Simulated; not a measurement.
AlRu: single-point calculation

The run: single-point calculation of AlRu (Pmm2, 4 atoms in the cell). Method and program: DFT PBEsol, scalar-relativistic, plane waves, PAW, PAW set soft_1, no spin polarisation.

The structure derives from an entry of the Crystallography Open Database. Figures and captions count atoms from 1; the log counts them from 0 in places.

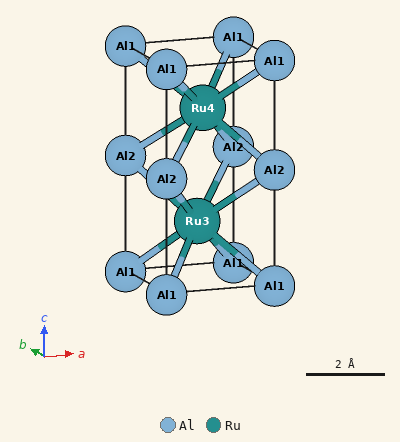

Figure 1. The structure as given in the input (ball-and-stick view of the cell of the calculation, seen at an oblique angle; atoms are numbered from 1 in the order of the input). An atom can appear more than once, as a periodic image. Near neighbours in the periodic cell (some may lie outside the picture): Al has 8 Ru at 2.51 to 2.65 Å; Ru has 8 Al at 2.51 to 2.65 Å.

**The input**
```yaml
crystal:
  lattice:
    - [2.9763250904, 0.0, 0.0]
    - [0.0, 2.9763250904, 0.0]
    - [0.0, 0.0, 5.9526501809]
  atoms:
    - { symbol: Al, position: [0.0, 0.0, -0.0073580672] }
    - { symbol: Al, position: [0.0, 0.0, 0.5073580672] }
    - { symbol: Ru, position: [0.4741291701, 0.5, 0.25] }
    - { symbol: Ru, position: [0.5258708299, 0.5, 0.75] }
basis:
  ecutwfc: 420
kpoints:
  mp_grid: { grid: [16, 16, 8] }
hamiltonian:
  xc: pbesol
  pseudopotentials: { kind: paw, paw: { folder: soft_1 } }
scf:
  occupations: { method: gaussian, width: 0.15 }
output:
  forces: true
  stress: true
  eigenvalues: true
  write_density: true
  write_potential: true
  elf: true
  volumetric_format: npy
```

Hardware: 2 threads of Arm Neoverse N1, 98 GiB of memory available, shared host.

Run as:
```bash
dft run input.yaml --threads 2 --pin off --max-ram 4096MiB --backend cpu --events-out ev --progress --plain --runs-dir out
```

**Output**
```
Warning: [file] the record states the generating functional pbe (its physics header spells it `PBE`), which answers neither for hamiltonian.xc's functional nor for the pbesol family's — results may be inconsistent (PPs are generated against a specific XC)
Warning: [file] the record states the generating functional pbe (its physics header spells it `PBE`), which answers neither for hamiltonian.xc's functional nor for the pbesol family's — results may be inconsistent (PPs are generated against a specific XC)
Engine: dft, aarch64-unknown-linux-gnu
Pseudopotentials: kind: paw
Pseudopotential: Al, paw, valence charge 3, recommended cutoff 420 eV (normal), [file]
Pseudopotential: Ru, paw, valence charge 16, recommended cutoff 420 eV (normal), [file]
Functional definition: PBEsol
  exchange = pbesol_x
  correlation = pbesol_c
Crystal: 4 atoms, lattice volume = 52.732 Å³
Basis set: ecut = 420 eV, 983 PW (Γ), exchange–correlation on 40×40×80 points (8 copies of the dense FFT grid, shifted against one another)
Bands: 23, of which v1, the nominal top of the filled ones, is band 19 counted from 1 (18 counted from 0)
Symmetry: 4 space group operations
Space group: Pmm2 (ITA 25), of the structure as read, at distance tolerance 3.7e-5 Å
k-points: 405 of 2048 (time reversal used)
Non-local potential: Al, projectors of the file, l = 0: 2, l = 1: 2, l = 2: 1
Non-local potential: Ru, projectors of the file, l = 0: 3, l = 1: 2, l = 2: 2, l = 3: 1
PAW form: soft (Blöchl's): semilocal exchange-correlation on the pseudo side does not see the compensation charge
PAW frozen core: Al, regenerated for the run's functional, and the local potential with it (the file was generated under x = pbe(κ = 0.804, μ = 0.2195149727645171), c = pbe(β = 0.06672455060314922))
PAW frozen core: Ru, regenerated for the run's functional, and the local potential with it (the file was generated under x = pbe(κ = 0.804, μ = 0.2195149727645171), c = pbe(β = 0.06672455060314922))
PAW one-centre angular grid: Al, 110 points (default); XC on 64 Gauss nodes
PAW one-centre angular grid: Ru, 590 points (default); XC on 64 Gauss nodes
Initial density: superposition of atomic densities (chi_scale 0.1, normalization cell, long waves kept (reshape's long-wave potential 0.00 eV rms))
Initial wavefunctions: pseudopotential atomic-orbital guess
Functional: x = pbesol(κ = 0.804, μ = 0.12345679012345678), c = pbesol(β = 0.046)
SCF iter   1: F=—  HF=-12686.717984 eV  |F-HF|=—  |Δ(HF+E_count)|=         —  Δρ=1.17e-1  dr2=8.92e0  ethr=3.10e-3  ⟨swp⟩=5.4  Hψ=39232  notcnv=0
preconditioner: auto → Kerker (q_TF=auto, 2.583 Å⁻¹)  [metal: Δε(μ)=0.007 eV  Ē_g=6.238 eV  σ=0.150 eV  W_gap=0.03  n_scr=16 (ndim 8)  ℏωp=24.0 eV  f_vac=0.000  D(μ)=2.93/eV (n_scr^D=38)]
SCF iter   2: F=—  HF=-12684.950765 eV  |F-HF|=—  |Δ(HF+E_count)|=    1.77e0  Δρ=4.79e-2  dr2=1.43e0  ethr=3.10e-3  ⟨swp⟩=2.1  Hψ=19602  notcnv=0  defer=46
SCF iter   3: F=—  HF=-12684.644673 eV  |F-HF|=—  |Δ(HF+E_count)|=   3.06e-1  Δρ=9.81e-3  dr2=4.21e-2  ethr=3.10e-3  ⟨swp⟩=2.0  Hψ=14470  notcnv=0  defer=46
SCF iter   4: F=—  HF=-12684.637535 eV  |F-HF|=—  |Δ(HF+E_count)|=   7.14e-3  Δρ=2.00e-3  dr2=3.13e-3  ethr=1.11e-4  ⟨swp⟩=2.2  Hψ=16365  notcnv=0  defer=46
SCF iter   5: F=—  HF=-12684.636618 eV  |F-HF|=—  |Δ(HF+E_count)|=   9.18e-4  Δρ=5.93e-4  dr2=2.44e-4  ethr=8.23e-6  ⟨swp⟩=2.8  Hψ=16508  notcnv=0  defer=46
SCF iter   6: F=—  HF=-12684.636560 eV  |F-HF|=—  |Δ(HF+E_count)|=   5.79e-5  Δρ=1.00e-4  dr2=7.86e-6  ethr=6.43e-7  ⟨swp⟩=2.1  Hψ=12741  notcnv=0  defer=46
SCF iter   7: F=—  HF=-12684.636575 eV  |F-HF|=—  |Δ(HF+E_count)|=   1.54e-5  Δρ=1.34e-5  dr2=7.57e-8  ethr=2.63e-10  ⟨swp⟩=7.4  Hψ=64429  notcnv=0
SCF iter   8: F=-12684.636575 eV  HF=-12684.636575 eV  |F-HF|=5.94e-9  |Δ(HF+E_count)|=   2.32e-8  Δρ=3.19e-6  dr2=7.73e-9  ethr=1.99e-10  ⟨swp⟩=4.9  Hψ=53303  notcnv=0
SCF 1 converged in 8 iterations: F = -12684.636575 eV  dr2 = 7.73e-9
  greatest PAW one-centre occupation: 1.000 electrons in one spin orbital (limit 2), on the Ru atom at site 3 (counted from 0), in its partial waves of l = 0
SCF converged after 8 iterations
Free energy (F): -12684.636575 eV
Harris-Foulkes:  -12684.636575 eV  (|F-HF|=5.94e-9)
Internal energy: -12684.599278 eV  (E = F + TS)
E sigma→0 (E₀):  -12684.617927 eV
Entropy (-TS):   -0.037297 eV (-9.324 meV/atom)
Fermi energy:    16.189892 eV
--- Per-component energies (eV) ---
  E_band       = -237.521808
  E_kinetic    = 977.718712
  E_local      = -3596.672886  (includes V_loc(G=0)·N_el)
  E_nonlocal   = 855.252283
  E_hartree    = 1302.635807
  E_xc         = -417.039906
  E_vxc        = -492.960132  (∫ρ·V_xc dr)
  E_paw        = -7797.370819  (= ΣΔE_a)
  E_vpaw       = -586.127570  (= ΣTr[D̂ρ^β])
  E_aug_tail   = 0.001269  (compensation charges beyond the density's cutoff)
  E_ewald      = -4009.668610
  E_core_change = 0.544872  (= ΣΔE_core)
  E_smearing   = -0.037297  (= −TS)
  E_closure    = 0.000000  (closes the sum)
  Σ components = -12684.636575   (vs F -12684.636575, Δ=0.00e0)
--- Forces (eV/Å), atoms counted from 1 ---
  atom   1  Al     0.08313988     0.00000000     0.50293021
  atom   2  Al     0.08313988     0.00000000    -0.50293021
  atom   3  Ru     0.67753224     0.00000000     0.00000000
  atom   4  Ru    -0.84381172     0.00000000     0.00000000
  max |Σ_I F_I| component: 2.92e-7 eV/Å
--- Stress (GPa, compression-positive) ---
        0.506326       0.000000       0.000000
        0.000000       0.776535       0.000000
        0.000000       0.000000       0.895412
  P = ⅓ Tr σ = 0.7261 GPa (7.261 kbar)
--- Band table (eV; the first three rows and the last of 405) ---
  k-point 0: bands = ["-55.5497", "-55.5293", "-25.7341", "-25.5195", "-25.5143", "-25.5136", "-25.4998", "-25.4948", "6.4148", "10.2466", "10.6798", "12.4846", "12.5275", "13.3073", "14.5420", "14.5869", "16.3190", "16.3528", "16.3563", "16.6426", "18.4664", "22.3207", "22.3278"]
  k-point 1: bands = ["-55.5492", "-55.5298", "-25.7259", "-25.5229", "-25.5188", "-25.5129", "-25.5005", "-25.4953", "6.4904", "9.6421", "11.2580", "12.5107", "12.5532", "13.2723", "14.5941", "14.6396", "16.2248", "16.2592", "16.3607", "16.6342", "18.4831", "21.9510", "22.4744"]
  k-point 2: bands = ["-55.5478", "-55.5312", "-25.7024", "-25.5471", "-25.5170", "-25.5111", "-25.5023", "-25.4969", "6.7136", "8.8936", "11.9029", "12.5841", "12.6185", "13.1767", "14.7470", "14.7924", "15.9813", "16.0033", "16.3822", "16.6113", "18.5707", "21.1006", "22.8712"]
  k-point 404: bands = ["-55.5124", "-55.5003", "-25.7076", "-25.7019", "-25.6969", "-25.6916", "-25.5802", "-25.5782", "10.4741", "10.8433", "12.3386", "12.3663", "12.4443", "12.4706", "14.7811", "14.8203", "17.7596", "17.8142", "17.8784", "17.9341", "18.1711", "18.2296", "20.8644"]
```

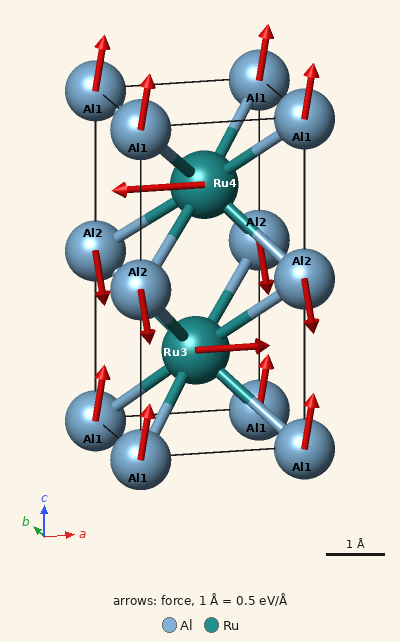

Figure 2. Forces on the atoms as red arrows (ball-and-stick view of the cell of the calculation, seen slightly off an axis; atoms are numbered from 1 in the order of the input). The largest act on Ru4 (0.84 eV/Å); Ru3 (0.68 eV/Å); Al1, Al2 (0.51 eV/Å). The geometry is not a stationary point of this energy.

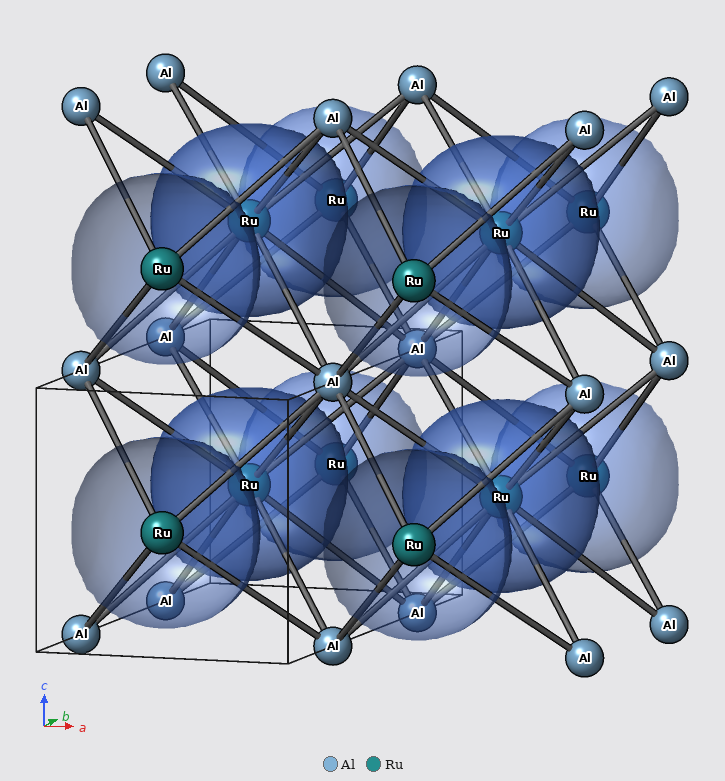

Figure 3. Isosurface of the valence pseudo-density at 0.5 e/Å³ (blue), seen slightly off an axis. Sticks mark near contacts. The outline is the cell set on symmetry axes. At this value the density breaks into separate islands; it holds about 70 % of the electrons treated as valence (semicore included). It is pinched off along the Al–Ru (2.51 Å), Al–Ru (2.56 Å) and Al–Ru (2.65 Å) contacts. On the grid the lowest density along these lines, outside the cores, is 0.3 e/Å³ (Al–Ru, 2.51 Å), 0.27 e/Å³ (Al–Ru, 2.56 Å) and 0.24 e/Å³ (Al–Ru, 2.65 Å). The fields are those of the smooth PAW valence density.

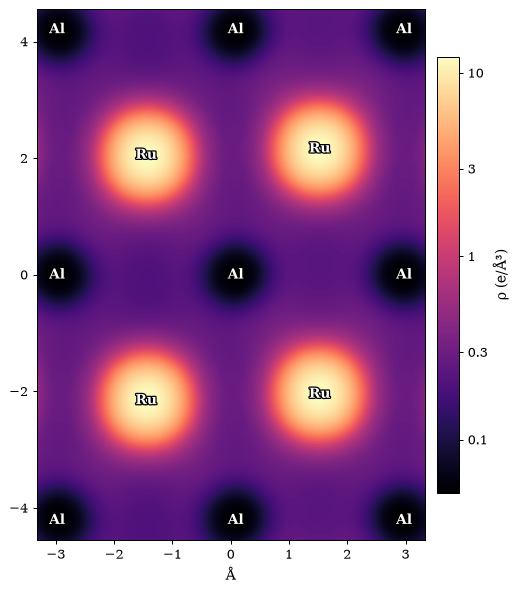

Figure 4. Valence electron density on the (101̄) plane of the conventional cell. The section cuts through Al and Ru sites. Al–Ru (2.51 Å): the density is about 0.41 e/Å³ at the midpoint. Al–Ru (2.56 Å): the density is about 0.38 e/Å³ at the midpoint. Al–Ru (2.65 Å): the density is about 0.32 e/Å³ at the midpoint. Away from the nuclei the density in this plane falls to 0.2 e/Å³ at its lowest.

**Summary**

```tsv
quantity	value
outcome	converged
space group (tolerance 0.01 Å)	Pmm2 (25)
electrons treated	38
free energy	−12684.6366 eV
Fermi energy	16.190 eV
gap on the k-point mesh	none (metallic)
pressure	0.73 GPa
largest force (length of the vector)	0.844 eV/Å
wall time	61 s (CPU time 2 min)
peak memory	0.67 GiB
```

**Remarks**

The program warns: the PAW datasets were made with another functional.
